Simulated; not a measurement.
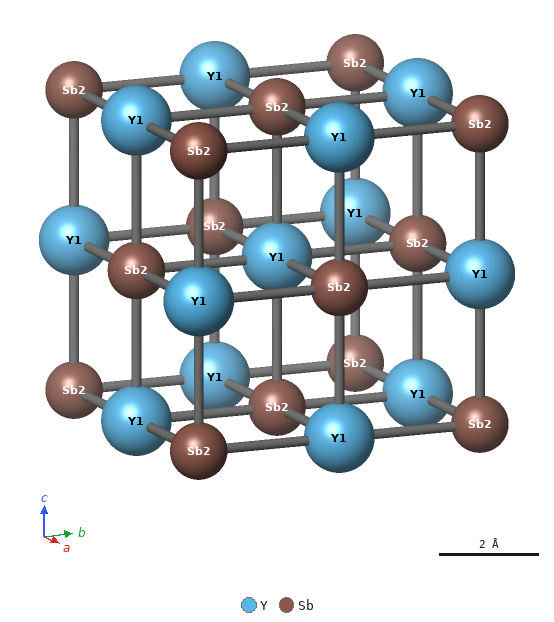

Figure 1. The structure as given in the input (ball-and-stick view of the cell 4 times as large as that of the calculation, set on its symmetry axes, seen slightly off an axis; atoms are numbered from 1 in the order of the input). An atom can appear more than once, as a periodic image. Near neighbours in the periodic cell (some may lie outside the picture): Y has 6 Sb at 3.11 Å; Sb has 6 Y at 3.11 Å.

Single-point calculation of YSb

System: YSb (2 atoms in the cell).
Method: DFT, r2SCAN, plane waves, PAW, no spin polarisation.

The structure derives from an entry of the Crystallography Open Database. The geometry comes from this level: r2SCAN. Figures and captions count atoms from 1; the log counts them from 0 in places.

## The input
```yaml
crystal:
  lattice:
    - [0.0, 3.1063554918, 3.1063554918]
    - [3.1063554918, 0.0, 3.1063554918]
    - [3.1063554918, 3.1063554918, 0.0]
  atoms:
    - { symbol: "Y", position: [0.5, 0.5, 0.5] }
    - { symbol: Sb, position: [0.0, 0.0, 0.0] }
kpoints:
  mp_grid: { grid: [6, 6, 6] }
hamiltonian:
  xc: r2scan
scf:
  occupations: { method: fermi_dirac, width: 0.02 }
  n_extra_bands: 4
output:
  forces: true
  stress: true
  eigenvalues: true
```

Hardware: 4 threads of Arm Neoverse V1, 112 GiB of memory available, shared host.

Launched with:
```bash
dft run input.yaml --threads 4 --pin off --max-ram 3686MiB --backend cpu --events-out ev --progress --plain --runs-dir out
```

## Log
```
scf.n_extra_bands = 4 over 13 filled bands (N_el = 26.0): the run solves 17 bands
Engine: dft, aarch64-unknown-linux-gnu
Pseudopotentials: kind: paw
Pseudopotential: Y, paw, valence charge 11, recommended cutoff 500 eV (meta_gga), Y.paw
Pseudopotential: Sb, paw, valence charge 15, recommended cutoff 500 eV (meta_gga), Sb.paw
Functional definition: r2SCAN
  parameter k0 = 0.174
  parameter k1 = 0.065
  parameter a1 = 4.9479
  exchange = r2scan_x(k0 = k0, k1 = k1, a1 = a1)
  correlation = r2scan_c
Crystal: 2 atoms, lattice volume = 59.949 Å³
Basis set: ecut = 500 eV, 1471 PW (Γ), exchange–correlation on 144×144×144 points (64 copies of the dense FFT grid, shifted against one another)
Bands: 17, of which v1, the nominal top of the filled ones, is band 13 counted from 1 (12 counted from 0)
Symmetry: 48 space group operations
Space group: Fm-3m (ITA 225), of the structure as read, at distance tolerance 3.9e-5 Å
k-points: 16 of 216
Non-local potential: Y, projectors of the file, l = 0: 3, l = 1: 2, l = 2: 2, l = 3: 1
Non-local potential: Sb, projectors of the file, l = 0: 2, l = 1: 2, l = 2: 2, l = 3: 2
PAW form: soft (Blöchl's): semilocal exchange-correlation on the pseudo side does not see the compensation charge
PAW frozen core: Y, regenerated for the run's functional (the file was generated under x = pbe(κ = 0.804, μ = 0.2195149727645171), c = pbe(β = 0.06672455060314922))
PAW frozen core: Sb, regenerated for the run's functional (the file was generated under x = pbe(κ = 0.804, μ = 0.2195149727645171), c = pbe(β = 0.06672455060314922))
PAW one-centre angular grid: Y, 590 points (default); XC on 160 Gauss nodes
PAW one-centre angular grid: Sb, 590 points (default); XC on 160 Gauss nodes
Initial density: superposition of atomic densities (neutral atoms: chi_scale 0, normalization atom), corrected by the library's trained network
Initial wavefunctions: pseudopotential atomic-orbital guess
Functional: x = r2scan, c = r2scan; τ floored in thin density (d = 2e-4 eV/Å³)
SCF iter   1: F=—  HF=-10361.646750 eV  |F-HF|=—  |Δ(HF+E_count)|=         —  Δρ=6.73e-3  dr2=5.10e-2  dr2_τ=7.06e-3  ethr=1.77e-3  ⟨swp⟩=5.9  Hψ=1408  notcnv=0
preconditioner: auto → none  [insulator: Δε(μ)=0.306 eV  Ē_g=6.997 eV  σ=0.020 eV  W_gap=1.00  n_scr=14 (ndim 8)  ℏωp=13.6 eV  f_vac=0.000  D(μ)=0.00/eV (n_scr^D=0)  ε∞_Penn≈4.8]
SCF iter   2: F=—  HF=-10361.668663 eV  |F-HF|=—  |Δ(HF+E_count)|=   2.19e-2  Δρ=2.57e-3  dr2=2.25e-3  dr2_τ=1.32e-3  ethr=1.96e-4  ⟨swp⟩=3.3  Hψ=613  notcnv=0  defer=1
SCF iter   3: F=—  HF=-10361.669136 eV  |F-HF|=—  |Δ(HF+E_count)|=   4.72e-4  Δρ=1.47e-3  dr2=5.99e-4  dr2_τ=2.90e-5  ethr=8.64e-6  ⟨swp⟩=2.0  Hψ=526  notcnv=0  defer=1
SCF iter   4: F=—  HF=-10361.669491 eV  |F-HF|=—  |Δ(HF+E_count)|=   3.55e-4  Δρ=3.11e-4  dr2=3.50e-5  dr2_τ=1.80e-6  ethr=2.30e-6  ⟨swp⟩=2.0  Hψ=345  notcnv=0  defer=1
SCF iter   5: F=—  HF=-10361.669499 eV  |F-HF|=—  |Δ(HF+E_count)|=   7.62e-6  Δρ=4.31e-5  dr2=1.43e-6  dr2_τ=7.88e-8  ethr=1.35e-7  ⟨swp⟩=2.0  Hψ=453  notcnv=0  defer=1
SCF iter   6: F=—  HF=-10361.669499 eV  |F-HF|=—  |Δ(HF+E_count)|=   3.66e-7  Δρ=1.66e-5  dr2=1.90e-7  dr2_τ=5.54e-9  ethr=5.50e-9  ⟨swp⟩=2.1  Hψ=345  notcnv=0  defer=1
SCF iter   7: F=-10361.669499 eV  HF=-10361.669499 eV  |F-HF|=2.24e-10  |Δ(HF+E_count)|=   3.62e-8  Δρ=2.60e-6  dr2=5.32e-9  dr2_τ=7.45e-11  ethr=3.85e-10  ⟨swp⟩=5.1  Hψ=1029  notcnv=0
SCF 1 converged in 7 iterations: F = -10361.669499 eV  dr2 = 5.32e-9
  greatest PAW one-centre occupation: 0.996 electrons in one spin orbital (limit 2), on the Y atom at site 0 (counted from 0), in its partial waves of l = 0
SCF converged after 7 iterations
Free energy (F): -10361.669499 eV
Harris-Foulkes:  -10361.669499 eV  (|F-HF|=2.24e-10)
Internal energy: -10361.669491 eV  (E = F + TS)
E sigma→0 (E₀):  -10361.669495 eV
Entropy (-TS):   -0.000008 eV (-0.004 meV/atom)
Fermi energy:    9.795340 eV
--- Per-component energies (eV) ---
  E_band       = -292.816661
  E_kinetic    = 511.964538
  E_local      = -2229.671623  (includes V_loc(G=0)·N_el)
  E_nonlocal   = 413.533713
  E_hartree    = 939.068484
  E_xc         = -296.484677
  E_vxc        = -325.956401  (∫ρ·V_xc dr)
  E_paw        = -7445.270163  (= ΣΔE_a)
  E_vpaw       = -559.683334  (= ΣTr[D̂ρ^β])
  E_aug_tail   = 0.000003  (compensation charges beyond the density's cutoff)
  E_vtau       = 18.859978  (kinetic-family band-sum trace: ∫τ·v_τ [+ j·A + Jᵃ·Aᵃ] dr)
  E_ewald      = -2255.161849
  E_core_change = 0.352084  (= ΣΔE_core)
  E_smearing   = -0.000008  (= −TS)
  E_closure    = -0.000000  (closes the sum)
  Σ components = -10361.669499   (vs F -10361.669499, Δ=0.00e0)
--- Forces (eV/Å), atoms counted from 1 ---
  atom   1  Y      0.00000000    -0.00000000    -0.00000000
  atom   2  Sb    -0.00000000     0.00000000    -0.00000000
  max |Σ_I F_I| component: 4.73e-29 eV/Å
--- Stress (GPa, compression-positive) ---
       -0.049160      -0.000000      -0.000000
        0.000000      -0.049160       0.000000
       -0.000000       0.000000      -0.049160
  P = ⅓ Tr σ = -0.0492 GPa (-0.492 kbar)
--- Band table (eV; the first three rows and the last of 16) ---
  k-point 0: bands = ["-34.6635", "-18.7768", "-18.7768", "-18.7403", "-18.7403", "-18.7403", "-13.9502", "-13.9502", "-13.9502", "-0.3706", "10.4939", "10.4939", "10.4939", "11.1941", "11.1941", "11.1941", "11.6803"]
  k-point 1: bands = ["-34.6623", "-18.7788", "-18.7788", "-18.7401", "-18.7395", "-18.7395", "-13.9750", "-13.9475", "-13.9475", "-0.0809", "8.6107", "9.3134", "9.3134", "11.5757", "11.5757", "11.7786", "13.2569"]
  k-point 2: bands = ["-34.6598", "-18.7831", "-18.7831", "-18.7398", "-18.7378", "-18.7378", "-14.0238", "-13.9421", "-13.9421", "0.6332", "6.5142", "8.3122", "8.3122", "12.3124", "12.4079", "12.4079", "15.3462"]
  k-point 15: bands = ["-34.6574", "-18.7791", "-18.7742", "-18.7403", "-18.7362", "-18.7340", "-14.0169", "-13.9937", "-13.9757", "0.9823", "7.0280", "7.8007", "7.8113", "11.4176", "12.8493", "13.2288", "13.7369"]
```

## Results in brief

| quantity | value |
| --- | --- |
| outcome | converged |
| space group (tolerance 0.01 Å) | Fm-3m (225) |
| electrons treated | 26 |
| free energy | −10361.6695 eV |
| Fermi energy | 9.795 eV |
| band gap | none (metallic) |
| pressure | −0.05 GPa |
| largest force (length of the vector) | under 0.001 eV/Å |
| wall time | 1.5 s (CPU time 4.9 s) |
| peak memory | 0.53 GiB |
